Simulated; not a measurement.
**Run report: Ga$_{2}$PN, single-point calculation**

- system: Ga$_{2}$PN (R3m, 4 atoms in the cell)
- method: DFT PBE, scalar-relativistic, plane waves, PAW, no spin polarisation

The structure was made by swapping elements on the sites of another compound; it need not be a known phase. It belongs to a series of runs on one base structure; here: As replaced by N, lengths x 0.939, a random strain and shift of atoms within the space group.

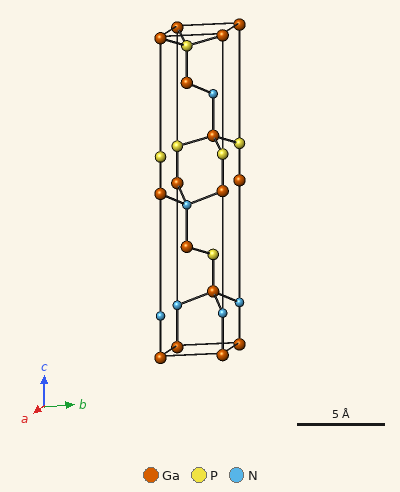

**Figure 1.** The input geometry (ball-and-stick view of the cell 3 times as large as that of the calculation, set on its symmetry axes, seen slightly off an axis).

## Summary

```csv
quantity,value
outcome,converged
space group (tolerance 0.01 Å),R3m (160)
electrons treated,36
free energy,−8704.6688 eV
Fermi energy,6.386 eV
gap on the k-point mesh,none (metallic)
pressure,−3.78 GPa
largest force (length of the vector),5.419 eV/Å
hardware,"1 thread of an x86-64 CPU, shared host"
wall time,2.7 s
peak memory,0.39 GiB
```

## Input file
```yaml
crystal:
  lattice:
    - [1.8493244039, 1.0677079424, 6.2198781611]
    - [-1.8493244039, 1.0677079424, 6.2198781611]
    - [0.0, -2.1354158848, 6.2198781611]
  atoms:
    - { symbol: Ga, position: [0.9942448875, 0.9942448875, 0.9942448875] }
    - { symbol: Ga, position: [0.5073357709, 0.5073357709, 0.5073357709] }
    - { symbol: P, position: [0.6229793911, 0.6229793911, 0.6229793911] }
    - { symbol: "N", position: [0.1254399405, 0.1254399405, 0.1254399405] }
basis:
  ecutwfc: 420
kpoints:
  mp_grid: { grid: [6, 6, 6] }
hamiltonian:
  xc: pbe
scf:
  occupations: { method: gaussian, width: 0.1 }
output:
  forces: true
  stress: true
  eigenvalues: true
```

Run as:
```bash
dft run input.yaml --threads 1 --pin off --max-ram 1331MiB --backend cpu --events-out ev --progress --plain --runs-dir out
```

## What the program printed
```
basis.fft_grid_basis auto: the FFT boxes are laid along the combinations [[1, 0, -1], [0, 1, -1], [0, 0, 1]] of the cell's own vectors, 3.699, 3.699 and 6.576 Å long. The dense box has 25×25×45 points. Along the cell's own vectors, as sized, it would have 45×45×45, 3.24 times as many. Of the 6 symmetry operations that the crystal satisfies within crystal.symmetry.tolerance (time reversal apart; of a slab, those that keep its plane) the dense box along the cell's own vectors carries 6, and the one as laid loses 4 of those. basis.fft_grid_basis: typed keeps the cell's own vectors: state it where this run's energies or levels are differenced outside the engine with another run's, or held beside a run that keeps those vectors.
Engine: dft, x86_64-unknown-linux-gnu
Pseudopotentials: kind: paw
Pseudopotential: Ga, paw, valence charge 13, recommended cutoff 420 eV (normal), Ga.paw
Pseudopotential: P, paw, valence charge 5, recommended cutoff 420 eV (normal), P.paw
Pseudopotential: N, paw, valence charge 5, recommended cutoff 420 eV (normal), N.paw
Functional definition: PBE
  parameter kappa = 0.804
  parameter beta = 0.06672455060314922
  exchange = pbe_x(kappa = kappa, mu = beta*pi^2/3)
  correlation = pbe_c(beta = beta)
Crystal: 4 atoms, lattice volume = 73.688 Å³
Basis set: ecut = 420 eV, 1443 PW (Γ), FFT grids on a1−a3, a2−a3, a3, exchange–correlation on 50×50×90 points (8 copies of the dense FFT grid, shifted against one another)
Bands: 22, of which v1, the nominal top of the filled ones, is band 18 counted from 1 (17 counted from 0)
Symmetry: 6 space group operations
Space group: R3m (ITA 160), of the structure as read, at distance tolerance 4.2e-5 Å
k-points: 32 of 216 (time reversal used)
Non-local potential: Ga, projectors of the file, l = 0: 2, l = 1: 2, l = 2: 3, l = 3: 1
Non-local potential: P, projectors of the file, l = 0: 2, l = 1: 2, l = 2: 2
Non-local potential: N, projectors of the file, l = 0: 2, l = 1: 2, l = 2: 1
PAW form: soft (Blöchl's): semilocal exchange-correlation on the pseudo side does not see the compensation charge
PAW one-centre angular grid: Ga, 590 points (default); XC on 64 Gauss nodes
PAW one-centre angular grid: P, 110 points (default); XC on 64 Gauss nodes
PAW one-centre angular grid: N, 110 points (default); XC on 64 Gauss nodes
Initial density: superposition of atomic densities (neutral atoms: chi_scale 0, normalization atom), corrected by the library's trained network
Initial wavefunctions: pseudopotential atomic-orbital guess
Functional: x = pbe(κ = 0.804, μ = 0.2195149727645171), c = pbe(β = 0.06672455060314922)
SCF iter   1: F=—  HF=-8704.668785 eV  |F-HF|=—  |Δ(HF+E_count)|=         —  Δρ=1.92e-3  dr2=4.52e-3  ethr=1.77e-3  ⟨swp⟩=5.8  Hψ=3416  notcnv=0
preconditioner: auto → Resta (q_TF=auto, 2.421 Å⁻¹)  ε∞=4.4  [insulator: Δε(μ)=0.718 eV  Ē_g=13.993 eV  σ=0.100 eV  W_gap=0.76  n_scr=22 (ndim 8)  ℏωp=26.0 eV  f_vac=0.032  D(μ)=0.20/eV (n_scr^D=0)  ε∞_Penn≈4.4]
SCF iter   2: F=—  HF=-8704.668630 eV  |F-HF|=—  |Δ(HF+E_count)|=   1.55e-4  Δρ=1.30e-3  dr2=1.07e-3  ethr=1.26e-5  ⟨swp⟩=2.3  Hψ=1528  notcnv=0
SCF iter   3: F=—  HF=-8704.668741 eV  |F-HF|=—  |Δ(HF+E_count)|=   1.11e-4  Δρ=6.28e-4  dr2=4.93e-4  ethr=2.96e-6  ⟨swp⟩=2.0  Hψ=941  notcnv=0
SCF iter   4: F=—  HF=-8704.668810 eV  |F-HF|=—  |Δ(HF+E_count)|=   6.89e-5  Δρ=1.55e-4  dr2=1.98e-5  ethr=1.37e-6  ⟨swp⟩=2.2  Hψ=921  notcnv=0
SCF iter   5: F=—  HF=-8704.668844 eV  |F-HF|=—  |Δ(HF+E_count)|=   3.46e-5  Δρ=5.01e-5  dr2=2.14e-6  ethr=5.51e-8  ⟨swp⟩=2.0  Hψ=1286  notcnv=0
SCF iter   6: F=—  HF=-8704.668846 eV  |F-HF|=—  |Δ(HF+E_count)|=   2.17e-6  Δρ=3.52e-5  dr2=7.14e-7  ethr=5.95e-9  ⟨swp⟩=2.0  Hψ=1279  notcnv=0
SCF iter   7: F=-8704.668846 eV  HF=-8704.668846 eV  |F-HF|=9.33e-8  |Δ(HF+E_count)|=   2.74e-7  Δρ=1.10e-5  dr2=8.73e-8  ethr=2.78e-10  ⟨swp⟩=5.4  Hψ=4148  notcnv=0
SCF 1 converged in 7 iterations: F = -8704.668846 eV  dr2 = 8.73e-8
  greatest PAW one-centre occupation: 0.995 electrons in one spin orbital (limit 2), on the Ga atom at site 1 (counted from 0), in its partial waves of l = 2
```

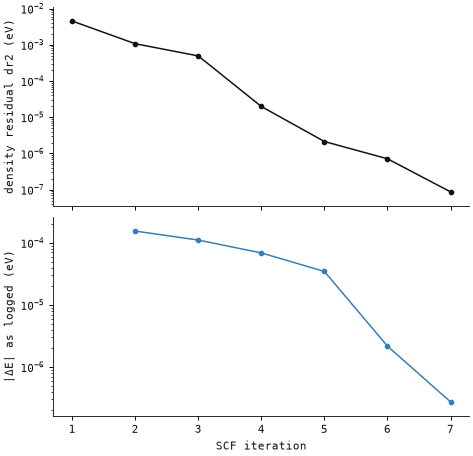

**Figure 2.** Convergence of the self-consistent field: density residual dr2 and size of the energy change against the SCF iteration. The residual falls at every step.

```
SCF converged after 7 iterations
Free energy (F): -8704.668846 eV
Harris-Foulkes:  -8704.668846 eV  (|F-HF|=9.33e-8)
Internal energy: -8704.667829 eV  (E = F + TS)
E sigma→0 (E₀):  -8704.668338 eV
Entropy (-TS):   -0.001017 eV (-0.254 meV/atom)
Fermi energy:    6.385623 eV
--- Per-component energies (eV) ---
  E_band       = -146.753520
  E_kinetic    = 422.903259
  E_local      = -4465.387118  (includes V_loc(G=0)·N_el)
  E_nonlocal   = 931.366452
  E_hartree    = 2032.216721
  E_xc         = -256.610557
  E_vxc        = -248.855867  (∫ρ·V_xc dr)
  E_paw        = -4675.199628  (= ΣΔE_a)
  E_vpaw       = -851.218175  (= ΣTr[D̂ρ^β])
  E_aug_tail   = -0.000129  (compensation charges beyond the density's cutoff)
  E_ewald      = -2693.956828
  E_smearing   = -0.001017  (= −TS)
  E_closure    = 0.000000  (closes the sum)
  Σ components = -8704.668846   (vs F -8704.668846, Δ=0.00e0)
--- Forces (eV/Å), atoms counted from 1 ---
  atom   1  Ga     0.00000000     0.00000000     3.13001554
  atom   2  Ga    -0.00000000     0.00000000    -5.41866124
  atom   3  P      0.00000000    -0.00000000     1.62065718
  atom   4  N      0.00000000     0.00000000     0.66794688
  max |Σ_I F_I| component: 4.16e-5 eV/Å
--- Stress (GPa, compression-positive) ---
       -3.738256       0.000000       0.000000
        0.000000      -3.738256       0.000000
        0.000000       0.000000      -3.877635
  P = ⅓ Tr σ = -3.7847 GPa (-37.847 kbar)
--- Band table (eV; the first three rows and the last of 32) ---
  k-point 0: bands = ["-8.6579", "-8.6321", "-8.6321", "-8.4820", "-8.4820", "-8.1179", "-7.8262", "-7.8262", "-7.7918", "-7.7918", "-6.8871", "-5.3694", "-0.2608", "5.1725", "5.1725", "6.0903", "6.3091", "6.3364", "6.3364", "8.6494", "10.6060", "10.6060"]
  k-point 1: bands = ["-8.7140", "-8.6161", "-8.5804", "-8.4922", "-8.4813", "-8.0920", "-7.8604", "-7.8267", "-7.8006", "-7.7820", "-6.5842", "-5.1950", "-0.0469", "3.3616", "4.6314", "4.7086", "5.7966", "6.0348", "7.8681", "9.3647", "10.8521", "11.5666"]
  k-point 2: bands = ["-8.7713", "-8.5863", "-8.5371", "-8.5032", "-8.4770", "-8.0500", "-7.9219", "-7.8295", "-7.8111", "-7.7606", "-5.8351", "-4.7706", "0.0102", "1.3834", "3.4418", "3.9853", "4.8719", "5.5740", "8.7597", "9.1531", "9.9975", "11.7926"]
  k-point 31: bands = ["-8.6588", "-8.6318", "-8.6318", "-8.4817", "-8.4817", "-8.1260", "-7.8270", "-7.8270", "-7.7919", "-7.7919", "-6.3959", "-6.0993", "0.7783", "3.7210", "5.2798", "5.2798", "6.1428", "6.1428", "8.2880", "8.6910", "10.7731", "10.7731"]
```

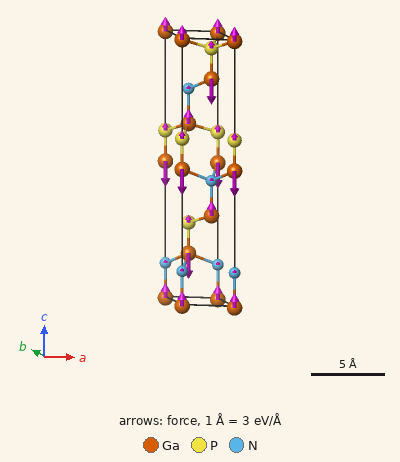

**Figure 3.** Forces on the atoms as pink arrows (ball-and-stick view of the cell 3 times as large as that of the calculation, set on its symmetry axes, seen slightly off an axis). The largest act on Ga2 (5.42 eV/Å); Ga1 (3.13 eV/Å). Atoms are counted from 1 in the order of the input and aren't labelled in the picture. The geometry is not a stationary point of this energy.

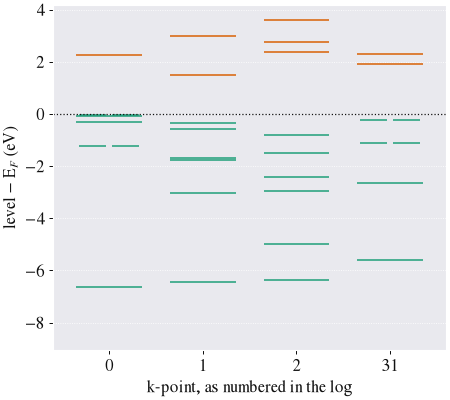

**Figure 4.** Kohn–Sham levels near the Fermi level (dotted) at the few k-points that the log prints; levels within 0.02 eV of each other stand side by side. The system is metallic on the full mesh.
